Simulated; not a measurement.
# BeBH₃ (singlet): correlated methods under varied settings at scale of all distances = 2.369

Aim: run BeBH₃ (singlet) at one geometry under a spread of methods and options, and see what each costs and gives.

Method: the settings change from run to run; program: unnamed code, Gaussian basis.

19 further runs of the same task are left out: 6 for a known fault of the program, 10 that didn't finish, 3 set aside as unsound or not needed. Runs told in other sessions of the task aren't counted.

**1. The geometry**

The geometry derives from a PBE0/def2-TZVP stationary point (not a proven minimum). All distances are scaled together.

5 atoms, charge 0, spin multiplicity 1.

Atoms are counted from 1 here; the program's logs count them from 0.

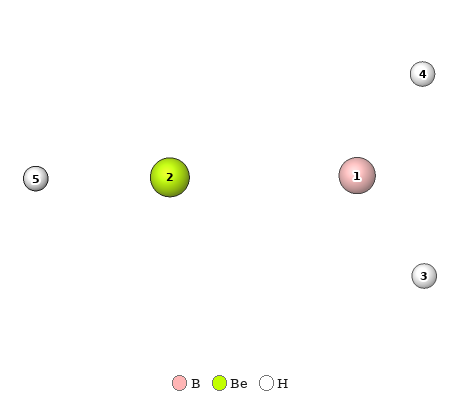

The structure; boron pink, beryllium green, hydrogen white; atoms are numbered from 1 in the order of the file.

**2. BCCD(T)/cc-pVDZ**

in.yaml reads:

```yaml
crystal:
  periodic: [false, false, false]
  atoms:
    - {symbol: B, position_ang: [0.000000, 0.000000, 1.948015]}
    - {symbol: Be, position_ang: [0.000000, 0.000000, -2.489503]}
    - {symbol: H, position_ang: [0.000000, 2.376535, 3.515952]}
    - {symbol: H, position_ang: [0.000000, -2.376534, 3.515952]}
    - {symbol: H, position_ang: [0.000000, 0.000000, -5.666875]}
basis:
  gaussian: {orbitals: cc-pVDZ}
magnetization: {spin_polarized: false}
hamiltonian: {xc: {name: r2SCAN}}
correlation: {method: bccd_t, electrons: outside_noble_gas, diis_vectors: 2}
output: {forces: true}
```

Started as:

```sh
dft run in.yaml --threads 1 --pin off --events-out ev --progress --plain --max-ram 2393MiB
```

The log of the run, cut to the lines that bear on the results:

```text
Functional definition: r2SCAN
  name "r2SCAN"
  cite "Furness, Kaplan, Ning, Perdew & Sun, J. Phys. Chem. Lett. 11, 8208 (2020) doi:10.1021/acs.jpclett.0c02405"
  cite "Furness, Kaplan, Ning, Perdew & Sun, J. Phys. Chem. Lett. 11, 9248 (2020) doi:10.1021/acs.jpclett.0c03077"
  parent r2scan
[...]
389 factors; integrals over basis functions are off by at most 6.0e-4 eV
[...]
mean field -1108.14501495 eV, -40.7235781716 hartree, gradient 2.8e-6 eV, S^2 0.000000; 6 other end points of the search recorded, 0 dependent functions left out; unrestricted orbitals would lower it
[...]
unrestricted determinant -1104.86599463 eV, -40.6030763976 hartree, S^2 2.1292
2 core orbitals not correlated: weight in the atoms' cores, before any rotation towards them, 1.000 or more for the frozen orbitals, at most 0.000 for the correlated occupied ones
reference -1096.53387244 eV, -40.2968765548 hartree; 4, 4 occupied and 37, 37 virtual orbitals, 389 factors
second order -8.92112871 eV of doubles, -0.44095563 eV of singles
cycle   1  -5.74010965 eV  change    -1.8e0 eV  update   2.0e-1
[...]
cycle 216  -12.75235482 eV  change    7.3e-7 eV  update   8.2e-7
perturbative correction -0.81870683 eV, -0.0300869212 hartree
WARN: the results are in doubt because among natural orbitals full CI differs from the method by +2.294 eV
[...]
Total energy: -1110.10493410 eV, -40.7956038719 hartree
Atom 0 at     0.000000     0.000000     1.948015 Å, force    -0.000000    -0.000039    -1.878154 eV/Å
Atom 1 at     0.000000     0.000000    -2.489503 Å, force    -0.000000    -0.000054    -0.843828 eV/Å
Atom 2 at     0.000000     2.376535     3.515952 Å, force    -0.000000     1.068928     0.961802 eV/Å
Atom 3 at     0.000000    -2.376534     3.515952 Å, force    -0.000000    -1.068842     0.961665 eV/Å
Atom 4 at     0.000000     0.000000    -5.666875 Å, force     0.000000     0.000007     0.798515 eV/Å
Dipole moment:     0.000000     0.000457     0.211449 e Å
In doubt: among natural orbitals full CI differs from the method by +2.294 eV
```

It took 11 s on 1 thread of Arm Neoverse V1, shared host.

From the report: correlation -13.5711 eV; largest double amplitude 1.05. Mind the lines of doubt at the end of the log.

**3. BCCD(T)/6-31G**

Edit in.yaml of step 2 so:

```diff
@@ -9,6 +9,7 @@
 basis:
-  gaussian: {orbitals: cc-pVDZ}
+  gaussian: {orbitals: 6-31G}
 magnetization: {spin_polarized: false}
-hamiltonian: {xc: {name: r2SCAN}}
-correlation: {method: bccd_t, electrons: outside_noble_gas, diis_vectors: 2}
+hamiltonian: {xc: {name: B3LYP}}
+correlation: {method: bccd_t, electrons: outside_noble_gas, diis_vectors: 12}
+scf: {lower_state_search: light}
 output: {forces: true}
```

Same command.

The log of the run, cut to the lines that bear on the results:

```text
Functional definition: B3LYP
  name "B3LYP"
  cite "Stephens, Devlin, Chabalowski & Frisch, J. Phys. Chem. 98, 11623 (1994) doi:10.1021/j100096a001"
  cite "Becke, Phys. Rev. A 38, 3098 (1988) doi:10.1103/PhysRevA.38.3098"
  cite "Lee, Yang & Parr, Phys. Rev. B 37, 785 (1988) doi:10.1103/PhysRevB.37.785"
  cite "Vosko, Wilk & Nusair, Can. J. Phys. 58, 1200 (1980) doi:10.1139/p80-159"
[...]
347 factors; integrals over basis functions are off by at most 3.2e-4 eV
[...]
mean field -1109.04186998 eV, -40.7565369861 hartree, gradient 2.3e-6 eV, S^2 0.000000; 4 other end points of the search recorded, 0 dependent functions left out; unrestricted orbitals would lower it
unrestricted determinant -1104.40111617 eV, -40.5859924294 hartree, S^2 2.1408
2 core orbitals not correlated: weight in the atoms' cores, before any rotation towards them, 1.000 or more for the frozen orbitals, at most 0.000 for the correlated occupied ones
[...]
second order -8.43799654 eV of doubles, -0.39550209 eV of singles
cycle   1  -5.06536888 eV  change    -1.8e0 eV  update   2.1e-1
[...]
cycle  42  -12.74003816 eV  change   -1.7e-6 eV  update   3.0e-7
perturbative correction -0.31012391 eV, -0.0113968437 hartree
WARN: the results are in doubt because among natural orbitals full CI differs from the method by +2.464 eV
[...]
Total energy: -1108.93334671 eV, -40.7525488297 hartree
Atom 0 at     0.000000     0.000000     1.948015 Å, force     0.000000     0.000008    -1.560612 eV/Å
Atom 1 at     0.000000     0.000000    -2.489503 Å, force    -0.000000    -0.000000    -0.719617 eV/Å
Atom 2 at     0.000000     2.376535     3.515952 Å, force    -0.000000     0.894227     0.795182 eV/Å
Atom 3 at     0.000000    -2.376534     3.515952 Å, force     0.000000    -0.894235     0.795188 eV/Å
Atom 4 at     0.000000     0.000000    -5.666875 Å, force    -0.000000     0.000000     0.689859 eV/Å
Dipole moment:    -0.000000     0.000000     0.137581 e Å
In doubt: among natural orbitals full CI differs from the method by +2.464 eV
```

Run time: 2.4 s. Hardware: 1 thread of Arm Neoverse V1, shared host.

From the report: correlation -13.0502 eV; largest double amplitude 1.06. The program marks this result as in doubt; its last lines say why.

**4. MP2 on RHF/6-31G**

Edit in.yaml of step 3 so:

```diff
@@ -11,5 +11,2 @@
 magnetization: {spin_polarized: false}
-hamiltonian: {xc: {name: B3LYP}}
-correlation: {method: bccd_t, electrons: outside_noble_gas, diis_vectors: 12}
-scf: {lower_state_search: light}
-output: {forces: true}
+correlation: {method: mp2, electrons: outside_noble_gas}
```

The command is unchanged.

The log of the run, cut to the lines that bear on the results:

```text
Functional definition: HF
  name "HF"
  cite "Fock, Z. Phys. 61, 126 (1930) doi:10.1007/BF01340294"
  parent pbe
[...]
347 factors; integrals over basis functions are off by at most 3.2e-4 eV
[...]
mean field -1096.35139556 eV, -40.2901706532 hartree, gradient 3.4e-6 eV, S^2 0.000000; 4 other end points of the search recorded, 0 dependent functions left out; unrestricted orbitals would lower it
[...]
unrestricted determinant -1104.40111617 eV, -40.5859924293 hartree, S^2 2.1408
2 core orbitals not correlated: weight in the atoms' cores, before any rotation towards them, 1.000 or more for the frozen orbitals, at most 0.000 for the correlated occupied ones
reference -1096.35139556 eV, -40.2901706532 hartree; 4, 4 occupied and 18, 18 virtual orbitals, 347 factors
second order -7.05210188 eV of doubles, -0.00000000 eV of singles
WARN: the method's energy lies above the unrestricted determinant's, so it is not that of the lowest state
Total energy: -1103.40349744 eV, -40.5493306170 hartree
```

It took 0.21 s on 1 thread of Arm Neoverse V1, shared host.

The report marks this result as in doubt.

**5. BCCD(T)/6-31G**

Edit in.yaml of step 4 so:

```diff
@@ -10,3 +10,4 @@
   gaussian: {orbitals: 6-31G}
-magnetization: {spin_polarized: false}
-correlation: {method: mp2, electrons: outside_noble_gas}
+magnetization: {spin_polarized: true, initial_magnetization: 0}
+hamiltonian: {xc: {name: PBE0}}
+correlation: {method: bccd_t, electrons: valence}
```

Same command.

The log of the run, cut to the lines that bear on the results:

```text
Functional definition: PBE0
  name "PBE0"
  cite "Adamo & Barone, J. Chem. Phys. 110, 6158 (1999) doi:10.1063/1.478522"
  cite "Perdew, Burke & Ernzerhof, Phys. Rev. Lett. 77, 3865 (1996) doi:10.1103/PhysRevLett.77.3865"
  parent pbe
[...]
347 factors; integrals over basis functions are off by at most 3.2e-4 eV
[...]
mean field -1108.92203396 eV, -40.7521330938 hartree, gradient 2.7e-6 eV, S^2 1.764200; 11 other end points of the search recorded, 0 dependent functions left out
1 core orbitals not correlated: weight in the atoms' cores, before any rotation towards them, 1.000 or more for the frozen orbitals, at most 0.000 for the correlated occupied ones
reference -1104.06384935 eV, -40.5735981022 hartree; 5, 5 occupied and 18, 18 virtual orbitals, 347 factors
second order -1.43571244 eV of doubles, -0.15823603 eV of singles
cycle   1  -2.20535818 eV  change   -6.1e-1 eV  update   1.1e-1
[...]
cycle  32  -2.88541011 eV  change   -3.7e-6 eV  update   5.2e-6
perturbative correction -0.05225330 eV, -0.0019202735 hartree
Total energy: -1107.00151276 eV, -40.6815552415 hartree
```

Run time: 3.9 s. Hardware: 1 thread of Arm Neoverse V1, shared host.

From the report: ⟨S²⟩ of the determinant 1.764 (pure singlet: 0.00); correlation -2.9377 eV; largest double amplitude 0.26. The determinant of BCCD(T) (⟨S²⟩ 1.76) is far from a pure spin state, so its energy mixes those of several spin states; that is harmless only where they are near-degenerate.

**6. CCSDT(Q) on UHF/6-31G**

Edit in.yaml of step 5 so:

```diff
@@ -11,3 +11,3 @@
 magnetization: {spin_polarized: true, initial_magnetization: 0}
-hamiltonian: {xc: {name: PBE0}}
-correlation: {method: bccd_t, electrons: valence}
+correlation: {method: ccsdt_q, electrons: valence}
+accuracy: high
```

The command is unchanged.

The log of the run, cut to the lines that bear on the results:

```text
Functional definition: HF
  name "HF"
  cite "Fock, Z. Phys. 61, 126 (1930) doi:10.1007/BF01340294"
  parent pbe
[...]
554 factors; integrals over basis functions are off by at most 2.5e-8 eV
[...]
mean field -1104.40115308 eV, -40.5859937856 hartree, gradient 1.3e-8 eV, S^2 2.140829; 38 other end points of the search recorded, 0 dependent functions left out
determinant -1104.40115308 eV, -40.5859937856 hartree, with singles and doubles -1106.85233943 eV, -40.6760732226 hartree
determinant -1104.38009352 eV, -40.5852198611 hartree, with singles and doubles -1106.79917678 eV, -40.6741195314 hartree
determinant -1104.30169422 eV, -40.5823387400 hartree, with singles and doubles -1106.73082436 eV, -40.6716076261 hartree
determinant -1104.26642053 eV, -40.5810424559 hartree, with singles and doubles -1106.62836163 eV, -40.6678421903 hartree
[...]
determinant -1104.30169422 eV, -40.5823387400 hartree, with singles and doubles -1106.81038883 eV, -40.6745315666 hartree
determinant -1104.26642053 eV, -40.5810424559 hartree, with singles and doubles -1106.63317130 eV, -40.6680189426 hartree
determinant -1102.36799318 eV, -40.5112765376 hartree, with singles and doubles -1106.95306128 eV, -40.6797746824 hartree
determinant -1096.35137536 eV, -40.2901699108 hartree, with singles and doubles -1104.18841400 eV, -40.5781757686 hartree
1 core orbitals not correlated: weight in the atoms' cores, before any rotation towards them, 1.000 or more for the frozen orbitals, at most 0.000 for the correlated occupied ones
reference -1104.40115308 eV, -40.5859937856 hartree; 5, 5 occupied and 18, 18 virtual orbitals, 554 factors
second order -1.15905982 eV of doubles, -0.00000000 eV of singles
cycle   1  -1.68234758 eV  change   -5.2e-1 eV  update   1.0e-1
[...]
cycle 155  -2.69503072 eV  change  -1.5e-10 eV  update   1.1e-9
perturbative correction -0.00493174 eV, -0.0001812382 hartree
Total energy: -1107.10111554 eV, -40.6852155762 hartree
```

Run time: 20 s. Hardware: 1 thread of Arm Neoverse V1, shared host.

From the report: ⟨S²⟩ of the determinant 2.141 (pure singlet: 0.00); correlation -2.7000 eV; T1 0.093; largest double amplitude 0.37. The determinant of CCSDT(Q) (⟨S²⟩ 2.14) is far from a pure spin state, so its energy mixes those of several spin states; high orders of coupled cluster remove much of that, low ones don't.

**7. The runs in one table**

Where basis and cores are those of an earlier FCI/6-31G run (-1107.0784 eV), and the records show the same count of frozen orbitals and kind of state, the miss against it is given; a blank cell means that this couldn't be shown. † marks a result that the program doubts.

| level | correlated | functions | energy (eV) | from FCI (meV) | time |
| --- | --- | --- | --- | --- | --- |
| BCCD(T)/cc-pVDZ (on r2SCAN orbitals) † | outside noble gas | 43 | -1110.1049 |  | 11 s |
| BCCD(T)/6-31G (on B3LYP orbitals) † | outside noble gas | 24 | -1108.9333 | -1854.9 | 2.4 s |
| MP2 on RHF/6-31G † | outside noble gas | 24 | -1103.4035 | 3674.9 | 0.21 s |
| BCCD(T)/6-31G (on PBE0 orbitals) | valence | 24 | -1107.0015 |  | 3.9 s |
| CCSDT(Q) on UHF/6-31G | valence | 24 | -1107.1011 |  | 20 s |

**8. Summary of results**

```
quantity                        value
    runs                            5
quickest   MP2 on RHF/6-31G †, 0.21 s
 slowest  CCSDT(Q) on UHF/6-31G, 20 s
```

In words: Total energies in different bases, with other cores or another treatment of relativity can't be set against each other. CCSDT(Q) on UHF/6-31G took 95 times as long as MP2 on RHF/6-31G †; the jobs differ in more than the method. Among the correlated runs with a miss given, it spans -1855 to +3675 meV. Cores frozen from Kohn-Sham orbitals shift the total energy.
